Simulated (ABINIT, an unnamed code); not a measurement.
# PbBrCl (P4/nmm): G0W0 with ABINIT, start to end, part 2 of 3

Aim: the G0W0 gap of PbBrCl (P4/nmm) on LDA, step by step.

ABINIT 10.8.3; LDA and many-body steps on it, plane waves. Known limits of the many-body steps: not at the basis limit; no spin-orbit coupling; coarse k mesh.

So far. Step 2 (Ground state): The gap is indirect, with the least direct gap 0.14 eV higher.

**3. Bands along the symmetry lines**

Level of this step: DFT, LDA, plane waves, norm-conserving pseudopotentials (ABINIT).

The cheap functional maps the bands first; the places of the edges decide which points the dearer methods must see.

run.abi

```
acell 3*1.0 Angstrom
rprim 
  4.703055000000 0.000000000000 0.000000000000
  0.000000000000 4.703055000000 0.000000000000
  0.000000000000 0.000000000000 7.902407000000
ntypat 3
znucl 82 35 17
natom 6
typat 1 1 2 2 3 3
xred 
  0.500000000000 0.000000000000 0.766938000000
  0.000000000000 0.500000000000 0.233062000000
  0.000000000000 0.500000000000 0.635174000000
  0.500000000000 0.000000000000 0.364826000000
  0.000000000000 0.000000000000 0.000000000000
  0.500000000000 0.500000000000 0.000000000000
pp_dirpath "pseudos"
pseudos "Pb.upf, Br.upf, Cl.upf"
ecut 34
iscf -2
irdden 1
kptopt 0
nkpt 75
kpt 
  0.00000000 0.00000000 0.00000000
  0.00000000 0.06250000 0.00000000
  0.00000000 0.12500000 0.00000000
  0.00000000 0.18750000 0.00000000
  0.00000000 0.25000000 0.00000000
  0.00000000 0.31250000 0.00000000
  0.00000000 0.37500000 0.00000000
  0.00000000 0.43750000 0.00000000
  0.00000000 0.50000000 0.00000000
  0.06250000 0.50000000 0.00000000
  0.12500000 0.50000000 0.00000000
  0.18750000 0.50000000 0.00000000
  0.25000000 0.50000000 0.00000000
  0.31250000 0.50000000 0.00000000
  0.37500000 0.50000000 0.00000000
  0.43750000 0.50000000 0.00000000
  0.50000000 0.50000000 0.00000000
  0.43750000 0.43750000 0.00000000
  0.37500000 0.37500000 0.00000000
  0.31250000 0.31250000 0.00000000
  0.25000000 0.25000000 0.00000000
  0.18750000 0.18750000 0.00000000
  0.12500000 0.12500000 0.00000000
  0.06250000 0.06250000 0.00000000
  0.00000000 0.00000000 0.00000000
  0.00000000 0.00000000 0.06250000
  0.00000000 0.00000000 0.12500000
  0.00000000 0.00000000 0.18750000
  0.00000000 0.00000000 0.25000000
  0.00000000 0.00000000 0.31250000
  0.00000000 0.00000000 0.37500000
  0.00000000 0.00000000 0.43750000
  0.00000000 0.00000000 0.50000000
  0.00000000 0.06250000 0.50000000
  0.00000000 0.12500000 0.50000000
  0.00000000 0.18750000 0.50000000
  0.00000000 0.25000000 0.50000000
  0.00000000 0.31250000 0.50000000
  0.00000000 0.37500000 0.50000000
  0.00000000 0.43750000 0.50000000
  0.00000000 0.50000000 0.50000000
  0.06250000 0.50000000 0.50000000
  0.12500000 0.50000000 0.50000000
  0.18750000 0.50000000 0.50000000
  0.25000000 0.50000000 0.50000000
  0.31250000 0.50000000 0.50000000
  0.37500000 0.50000000 0.50000000
  0.43750000 0.50000000 0.50000000
  0.50000000 0.50000000 0.50000000
  0.43750000 0.43750000 0.50000000
  0.37500000 0.37500000 0.50000000
  0.31250000 0.31250000 0.50000000
  0.25000000 0.25000000 0.50000000
  0.18750000 0.18750000 0.50000000
  0.12500000 0.12500000 0.50000000
  0.06250000 0.06250000 0.50000000
  0.00000000 0.00000000 0.50000000
  0.00000000 0.50000000 0.00000000
  0.00000000 0.50000000 0.06250000
  0.00000000 0.50000000 0.12500000
  0.00000000 0.50000000 0.18750000
  0.00000000 0.50000000 0.25000000
  0.00000000 0.50000000 0.31250000
  0.00000000 0.50000000 0.37500000
  0.00000000 0.50000000 0.43750000
  0.00000000 0.50000000 0.50000000
  0.50000000 0.50000000 0.00000000
  0.50000000 0.50000000 0.06250000
  0.50000000 0.50000000 0.12500000
  0.50000000 0.50000000 0.18750000
  0.50000000 0.50000000 0.25000000
  0.50000000 0.50000000 0.31250000
  0.50000000 0.50000000 0.37500000
  0.50000000 0.50000000 0.43750000
  0.50000000 0.50000000 0.50000000
istwfk *1
nband 53
nbdbuf 2
tolwfr 1e-08
nstep 40
prtwf 0
prtvol 0
indata_prefix "in"
outdata_prefix "out"
tmpdata_prefix "tmp"
```

Run with:

```
$ OMP_NUM_THREADS=1 mpirun -n 4 abinit run.abi > log
```

Numbers of over 12 decimals in the logs are rounded to 6 here.

Log:

```text
.Version 10.8.3 of ABINIT. v10.8.2 released Aug 2026.

 Symmetries : space group P4/n m m (#129); Bravais tP (primitive tetrag.)
[... echo of the input left out ...]
== DATASET  1 ==================================================================
-   mpi_nproc: 4, omp_nthreads: 1 (-1 if OMP is not activated)

--- !DatasetInfo
iteration_state: {dtset: 1, }
dimensions: {natom: 6, nkpt: 75, mband: 53, nsppol: 1, nspinor: 1, nspden: 1, mpw: 11248, }
cutoff_energies: {ecut:  34.0, pawecutdg:  -1.0, }
electrons: {nelect:   9.20000000E+01, charge:   0.00000000E+00, occopt:   1.00000000E+00, tsmear:   1.00000000E-02, }

 Real(R)+Recip(G) space primitive vectors, cartesian coordinates (Bohr,Bohr^-1):
 R(1)=  8.8874859  0.0000000  0.0000000  G(1)=  0.1125178  0.0000000  0.0000000
 R(2)=  0.0000000  8.8874859  0.0000000  G(2)=  0.0000000  0.1125178  0.0000000
 R(3)=  0.0000000  0.0000000 14.9333850  G(3)=  0.0000000  0.0000000  0.0669641
 Unit cell volume ucvol=  1.1795493E+03 bohr^3
 Angles (23,13,12)=  9.00000000E+01  9.00000000E+01  9.00000000E+01 degrees

 getcut: wavevector=  0.0000  0.0000  0.0000  ngfft=  48  48  80
         ecut(hartree)=     34.000   => boxcut(ratio)=   2.04093

--- Pseudopotential description ------------------------------------------------
- Pb Generated using ONCVPSP code by D. R. Hamann
- 82.00000  22.00000  180309                  znucl, zion, pspdat
12 -1012 2 -1 1638                            pspcod,pspxc,lmax,lloc,mmax
     nproj     2     2     2
  pspatm : epsatm=   27.30978712
         --- l  ekb(1:nproj) -->
             0   16.851372    2.162897
             1    7.374276    1.238028
             2    3.349308    0.414357
 pspatm: atomic psp has been read  and splines computed

- Br Generated using ONCVPSP code by D. R. Hamann
- 35.00000  17.00000  201210                  znucl, zion, pspdat
12 -1012 2 -1 1084                            pspcod,pspxc,lmax,lloc,mmax
     nproj     2     2     2
  pspatm : epsatm=   31.36108882
         --- l  ekb(1:nproj) -->
[...]
pspatm: atomic psp has been read  and splines computed

- Cl Generated using ONCVPSP code by D. R. Hamann
- 17.00000   7.00000  180309                  znucl, zion, pspdat
12 -1012 2 -1 1016                            pspcod,pspxc,lmax,lloc,mmax
     nproj     2     2     2
  pspatm : epsatm=    8.88507506
         --- l  ekb(1:nproj) -->
[...]
pspatm: atomic psp has been read  and splines computed

--------------------------------------------------------------------------------

================================================================================
 prteigrs : about to open file out_EIG
 Non-SCF case, kpt    1 (  0.00000  0.00000  0.00000), residuals and eigenvalues=
  4.79E-09  4.64E-09  2.62E-09  4.26E-09  3.74E-09  7.23E-09  2.62E-09  5.05E-09
  5.36E-09  2.21E-09  1.21E-09  2.69E-09  1.47E-09  6.18E-09  1.99E-09  6.88E-09
[...]
1.5891E-03  1.5891E-03  5.3994E-02  5.3994E-02  5.6723E-02  5.6723E-02
  6.1208E-02  6.1208E-02  8.5593E-02  8.5593E-02  2.3663E-01  2.3663E-01
[...]
--- !ResultsGS
iteration_state: {dtset: 1, }
comment   : Summary of ground state results
lattice_vectors:
- [  8.8874859,   0.0000000,   0.0000000, ]
- [  0.0000000,   8.8874859,   0.0000000, ]
- [  0.0000000,   0.0000000,  14.9333850, ]
lattice_lengths: [   8.88749,    8.88749,   14.93338, ]
lattice_angles: [ 90.000,  90.000,  90.000, ] # degrees, (23, 13, 12)
lattice_volume:   1.1795493E+03
convergence: {deltae:  0.000E+00, res2:  0.000E+00, residm:  9.999E-09, diffor:  0.000E+00, }
etotal    :  -7.32323852E+02
entropy   :   0.00000000E+00
fermie    :   9.48618493E-02
cartesian_stress_tensor: null
pressure_GPa: null
xred      :
- [  5.0000E-01,   0.0000E+00,   7.6694E-01, Pb]
- [  0.0000E+00,   5.0000E-01,   2.3306E-01, Pb]
- [  0.0000E+00,   5.0000E-01,   6.3517E-01, Br]
- [  5.0000E-01,   0.0000E+00,   3.6483E-01, Br]
- [  0.0000E+00,   0.0000E+00,   0.0000E+00, Cl]
- [  5.0000E-01,   5.0000E-01,   0.0000E+00, Cl]
cartesian_forces: null
force_length_stats: {min: null, max: null, mean: null, }

 Integrated electronic density in atomic spheres:
 ------------------------------------------------
 Atom  Sphere_radius  Integrated_density
[...]
================================================================================

 ----iterations are completed or convergence reached----

 Mean square residual over all n,k,spin=   52.130E-10; max=  99.994E-10
 reduced coordinates (array xred) for    6 atoms
[...]
0.000000000000      0.000000000000      0.000000000000
       0.500000000000      0.500000000000      0.000000000000

 cartesian coordinates (angstrom) at end:
    1      2.351527     0.000000     6.060656
    2      0.000000     2.351527     1.841751
    3      0.000000     2.351527     5.019403
    4      2.351527     0.000000     2.883004
    5      0.000000     0.000000     0.000000
    6      2.351527     2.351527     0.000000
 length scales=  1.889726125908  1.889726125908  1.889726125908 bohr
              =  1.000000000000  1.000000000000  1.000000000000 angstroms
 prteigrs : about to open file out_EIG
 Eigenvalues (hartree) for nkpt=  75  k points:
 kpt#   1, nband= 53, wtk=  1.00000, kpt=  0.0000  0.0000  0.0000 (reduced coord)
[...]
kpt#   2, nband= 53, wtk=  1.00000, kpt=  0.0000  0.0625  0.0000 (reduced coord)
[...]
kpt#   3, nband= 53, wtk=  1.00000, kpt=  0.0000  0.1250  0.0000 (reduced coord)
[...]
kpt#  74, nband= 53, wtk=  1.00000, kpt=  0.5000  0.5000  0.4375 (reduced coord)
[...]
0.28525    0.28525    0.30127    0.30127    0.42646
 kpt#  75, nband= 53, wtk=  1.00000, kpt=  0.5000  0.5000  0.5000 (reduced coord)
[...]
-0.16318   -0.16318   -0.02353   -0.02353    0.00159    0.00159    0.05399    0.05399
   0.05672    0.05672    0.06121    0.06121    0.08559    0.08559    0.23663    0.23663
   0.28625    0.28625    0.30184    0.30184    0.42750

== END DATASET(S) ==============================================================
================================================================================

 -outvars: echo values of variables after computation  --------
            nband          53
             nkpt          75
          spgroup         129
 [... the other variables as echoed above ...]

 Calculation completed.
```

This step gave:

* gap: 2.894 eV
* k of the valence top: 0, 0, 0.5
* k of the conduction bottom: 0.3125, 0.3125, 0.5
* least direct gap: 3.085 eV

The gap is 2.894 eV, −0.053 eV from the run before at this level.

The electronic bands at the labelled points (eV, zero at the top of the highest filled band):

```
    point  band 43  band 44  band 45  band 46  band 47  band 48  band 49  band 50
        Γ    -0.74    -0.53    -0.53    -0.52     3.83     3.92     3.92     4.06
        X    -0.51    -0.51    -0.22    -0.22     3.53     3.53     3.73     3.73
        M    -0.19    -0.19    -0.11    -0.11     4.21     4.21     4.50     4.50
        Γ    -0.74    -0.53    -0.53    -0.52     3.83     3.92     3.92     4.06
        Z    -0.28    -0.28    -0.24     0.00     3.14     3.32     4.37     4.37
        R    -0.54    -0.54    -0.13    -0.13     3.27     3.27     3.89     3.89
        A    -0.92    -0.92    -0.25    -0.25     3.86     3.86     5.21     5.21
        Z    -0.28    -0.28    -0.24     0.00     3.14     3.32     4.37     4.37
jump to X    -0.51    -0.51    -0.22    -0.22     3.53     3.53     3.73     3.73
        R    -0.54    -0.54    -0.13    -0.13     3.27     3.27     3.89     3.89
jump to M    -0.19    -0.19    -0.11    -0.11     4.21     4.21     4.50     4.50
        A    -0.92    -0.92    -0.25    -0.25     3.86     3.86     5.21     5.21
```

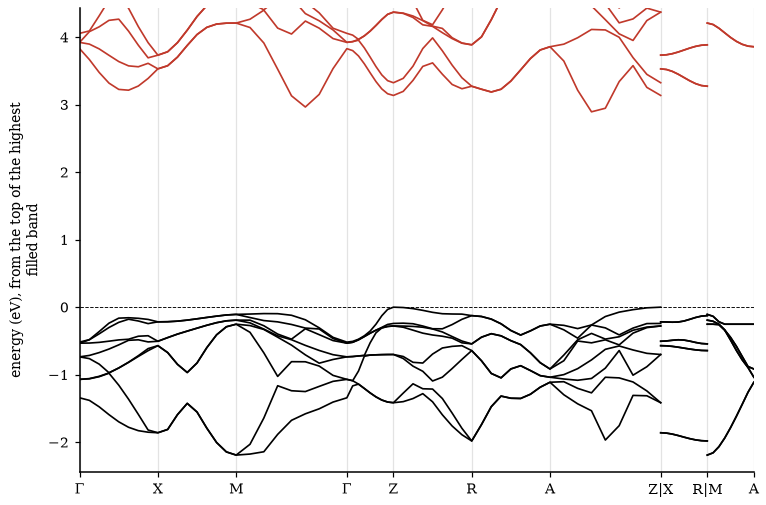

Electronic bands along the path; lines of filled and empty bands in two colours.

**4. Empty states on the mesh, 2×2×1 mesh, 362 bands**

The sums over transitions need many empty states on a uniform mesh; this step solves for them.

run.abi

```
acell 3*1.0 Angstrom
rprim 
  4.703055000000 0.000000000000 0.000000000000
  0.000000000000 4.703055000000 0.000000000000
  0.000000000000 0.000000000000 7.902407000000
ntypat 3
znucl 82 35 17
natom 6
typat 1 1 2 2 3 3
xred 
  0.500000000000 0.000000000000 0.766938000000
  0.000000000000 0.500000000000 0.233062000000
  0.000000000000 0.500000000000 0.635174000000
  0.500000000000 0.000000000000 0.364826000000
  0.000000000000 0.000000000000 0.000000000000
  0.500000000000 0.500000000000 0.000000000000
pp_dirpath "pseudos"
pseudos "Pb.upf, Br.upf, Cl.upf"
ecut 34
ngkpt 2 2 1
nshiftk 1
shiftk 0 0 0
kptopt 1
chksymbreak 0
iscf -2
irdden 1
istwfk *1
nband 362
nbdbuf 32
tolwfr 1e-09
nstep 60
prtvol 0
indata_prefix "in"
outdata_prefix "out"
tmpdata_prefix "tmp"
```

Log:

```text
.Version 10.8.3 of ABINIT. v10.8.2 released Aug 2026.

 Symmetries : space group P4/n m m (#129); Bravais tP (primitive tetrag.)
[... echo of the input left out ...]
== DATASET  1 ==================================================================
-   mpi_nproc: 4, omp_nthreads: 1 (-1 if OMP is not activated)
-    --> not optimal distribution: autoparal keyword recommended in input file <--

--- !DatasetInfo
iteration_state: {dtset: 1, }
dimensions: {natom: 6, nkpt: 3, mband: 362, nsppol: 1, nspinor: 1, nspden: 1, mpw: 11227, }
cutoff_energies: {ecut:  34.0, pawecutdg:  -1.0, }
electrons: {nelect:   9.20000000E+01, charge:   0.00000000E+00, occopt:   1.00000000E+00, tsmear:   1.00000000E-02, }

 Real(R)+Recip(G) space primitive vectors, cartesian coordinates (Bohr,Bohr^-1):
 R(1)=  8.8874859  0.0000000  0.0000000  G(1)=  0.1125178  0.0000000  0.0000000
 R(2)=  0.0000000  8.8874859  0.0000000  G(2)=  0.0000000  0.1125178  0.0000000
 R(3)=  0.0000000  0.0000000 14.9333850  G(3)=  0.0000000  0.0000000  0.0669641
 Unit cell volume ucvol=  1.1795493E+03 bohr^3
 Angles (23,13,12)=  9.00000000E+01  9.00000000E+01  9.00000000E+01 degrees

 getcut: wavevector=  0.0000  0.0000  0.0000  ngfft=  48  48  80
         ecut(hartree)=     34.000   => boxcut(ratio)=   2.04093

--- Pseudopotential description ------------------------------------------------
- Pb Generated using ONCVPSP code by D. R. Hamann
- 82.00000  22.00000  180309                  znucl, zion, pspdat
12 -1012 2 -1 1638                            pspcod,pspxc,lmax,lloc,mmax
     nproj     2     2     2
  pspatm : epsatm=   27.30978712
         --- l  ekb(1:nproj) -->
             0   16.851372    2.162897
             1    7.374276    1.238028
             2    3.349308    0.414357
 pspatm: atomic psp has been read  and splines computed

- Br Generated using ONCVPSP code by D. R. Hamann
- 35.00000  17.00000  201210                  znucl, zion, pspdat
12 -1012 2 -1 1084                            pspcod,pspxc,lmax,lloc,mmax
     nproj     2     2     2
  pspatm : epsatm=   31.36108882
         --- l  ekb(1:nproj) -->
[...]
pspatm: atomic psp has been read  and splines computed

- Cl Generated using ONCVPSP code by D. R. Hamann
- 17.00000   7.00000  180309                  znucl, zion, pspdat
12 -1012 2 -1 1016                            pspcod,pspxc,lmax,lloc,mmax
     nproj     2     2     2
  pspatm : epsatm=    8.88507506
         --- l  ekb(1:nproj) -->
[...]
pspatm: atomic psp has been read  and splines computed

--------------------------------------------------------------------------------

================================================================================
 prteigrs : about to open file out_EIG
 Non-SCF case, kpt    1 (  0.00000  0.00000  0.00000), residuals and eigenvalues=
  6.73E-10  5.10E-10  2.40E-10  3.59E-10  2.37E-10  3.27E-10  2.33E-10  3.38E-10
[...]
1.51E-10  2.03E-10  2.33E-10  5.40E-10  2.79E-10  9.06E-10  2.19E-10  8.86E-10
[...]
9.50E-05  5.98E-04
 -5.0035E+00 -5.0035E+00 -2.8555E+00 -2.8555E+00 -2.8555E+00 -2.8555E+00
 -2.8545E+00 -2.8545E+00 -2.0734E+00 -2.0734E+00 -2.0734E+00 -2.0734E+00
 -2.0730E+00 -2.0730E+00 -2.0730E+00 -2.0730E+00 -2.0729E+00 -2.0729E+00
[...]
2.9255E+00  2.9522E+00  2.9802E+00  2.9869E+00  2.9870E+00  2.9980E+00
  3.0095E+00  3.0127E+00  3.0159E+00  3.0238E+00  3.0307E+00  3.0358E+00
  3.0380E+00  3.0392E+00
 prteigrs : prtvol=0 or 1, do not print more k-points.

--- !ResultsGS
iteration_state: {dtset: 1, }
comment   : Summary of ground state results
lattice_vectors:
- [  8.8874859,   0.0000000,   0.0000000, ]
- [  0.0000000,   8.8874859,   0.0000000, ]
- [  0.0000000,   0.0000000,  14.9333850, ]
lattice_lengths: [   8.88749,    8.88749,   14.93338, ]
lattice_angles: [ 90.000,  90.000,  90.000, ] # degrees, (23, 13, 12)
lattice_volume:   1.1795493E+03
convergence: {deltae:  0.000E+00, res2:  0.000E+00, residm:  9.980E-10, diffor:  0.000E+00, }
etotal    :  -7.32323852E+02
entropy   :   0.00000000E+00
fermie    :   9.48618493E-02
cartesian_stress_tensor: null
pressure_GPa: null
xred      :
- [  5.0000E-01,   0.0000E+00,   7.6694E-01, Pb]
- [  0.0000E+00,   5.0000E-01,   2.3306E-01, Pb]
- [  0.0000E+00,   5.0000E-01,   6.3517E-01, Br]
- [  5.0000E-01,   0.0000E+00,   3.6483E-01, Br]
- [  0.0000E+00,   0.0000E+00,   0.0000E+00, Cl]
- [  5.0000E-01,   5.0000E-01,   0.0000E+00, Cl]
cartesian_forces: null
force_length_stats: {min: null, max: null, mean: null, }

 Integrated electronic density in atomic spheres:
 ------------------------------------------------
 Atom  Sphere_radius  Integrated_density
[...]
================================================================================

 ----iterations are completed or convergence reached----

 Mean square residual over all n,k,spin=   47.817E-11; max=  99.800E-11
 reduced coordinates (array xred) for    6 atoms
[...]
0.000000000000      0.000000000000      0.000000000000
       0.500000000000      0.500000000000      0.000000000000

 cartesian coordinates (angstrom) at end:
    1      2.351527     0.000000     6.060656
    2      0.000000     2.351527     1.841751
    3      0.000000     2.351527     5.019403
    4      2.351527     0.000000     2.883004
    5      0.000000     0.000000     0.000000
    6      2.351527     2.351527     0.000000
 length scales=  1.889726125908  1.889726125908  1.889726125908 bohr
              =  1.000000000000  1.000000000000  1.000000000000 angstroms
 prteigrs : about to open file out_EIG
 Eigenvalues (hartree) for nkpt=   3  k points:
 kpt#   1, nband=362, wtk=  0.25000, kpt=  0.0000  0.0000  0.0000 (reduced coord)
[...]
2.89239    2.89239    2.91697    2.92023    2.92552    2.95221    2.98024    2.98690
   2.98703    2.99797    3.00947    3.01268    3.01588    3.02378    3.03072    3.03580
   3.03795    3.03925
 prteigrs : prtvol=0 or 1, do not print more k-points.

== END DATASET(S) ==============================================================
================================================================================

 -outvars: echo values of variables after computation  --------
            nband         362
             nkpt           3
          spgroup         129
 [... the other variables as echoed above ...]

 Calculation completed.
```

This step gave:

```
gap                                                           : 3.637 eV
k of the valence top                                          : 0.5, 0.5, 0
k of the conduction bottom                                    : 0.5, 0, 0
least direct gap                                              : 3.748 eV
k points computed                                             : 3
lowest point of the top converged band, above the valence top : 72.9450 eV
```

On this mesh the gap is 3.637 eV. The earlier step found 2.947 eV, so this mesh misses an edge.

[end of part 2 of 3]

[Paths, hosts, dates, memory and timing lines, banners, echoed tables and standing remarks are left out of the program output.]

[Logs are printed without paths, hosts, clocks, repeated set-up lines and the standing remarks that a program may print on its own settings, such as how far it seeks lower states.]

[Runs of the session that timed out or met a known fault of the program may be left out.]

[Hosts, paths, dates, database ids (printed as entryN), source tags and the programs' standing remarks are cut or masked in the printed files.]

[G0W0 gaps are taken among the corrected bands and points alone; a level outside them can change the order at an edge.]

[Where the unnamed code stands beside ABINIT at settings called matched, ABINIT's density can come from a denser mesh and the files from another edition; pairs whose starting gaps differed by over 0.03 eV were left out, so agreement reads better than it is.]
